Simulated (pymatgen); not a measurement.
# NaCoO₂ seen with X-rays and with neutrons

NaCoO₂ in the orthorhombic space group Pmmn; a = 2.825 Å, b = 4.728 Å and c = 6.334 Å (computed by DFT). The two patterns below are simulations from the same structure, for X-rays of 0.8266 Å and neutrons of 1.1545 Å (without magnetic scattering). The axis d doesn’t depend on the wavelength, so lines of the same planes stand at the same place.

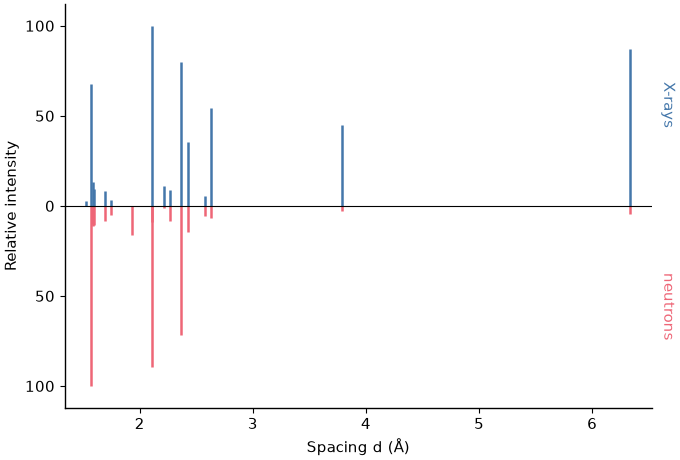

In the range that both cover, (102) (d = 2.108 Å) is the strongest line with X-rays and (122) (d = 1.573 Å) with neutrons. (122) goes from 68 % with X-rays to 100 % with neutrons. (001) goes from 87 % with X-rays to 5 % with neutrons. X-rays scatter from electrons, so Co with 27 of them outweighs O with 8, and the atoms' scattering falls off towards small d. Neutrons scatter from nuclei, without such a fall-off, and with scattering lengths that have nothing to do with the number of electrons: 2.5 fm for Co, 3.6 fm for Na and 5.8 fm for O. The X-ray pattern was computed with B factors of 1.1 to 1.4 Å², the neutron pattern with B factors of 0.3 to 0.4 Å². Both patterns are scaled to their strongest line in the range shown; lines under about 2 % are missing. The structure is taken as given: this run doesn't tell whether it is the form that the compound takes at room conditions.

What the underlying runs cost (pymatgen, NaCoO2), all on 1 thread of Arm Neoverse V1, shared host:

| run | wall time |
| --- | --- |
| X-ray powder pattern | 1.6 s |
| neutron powder pattern | 1.6 s |
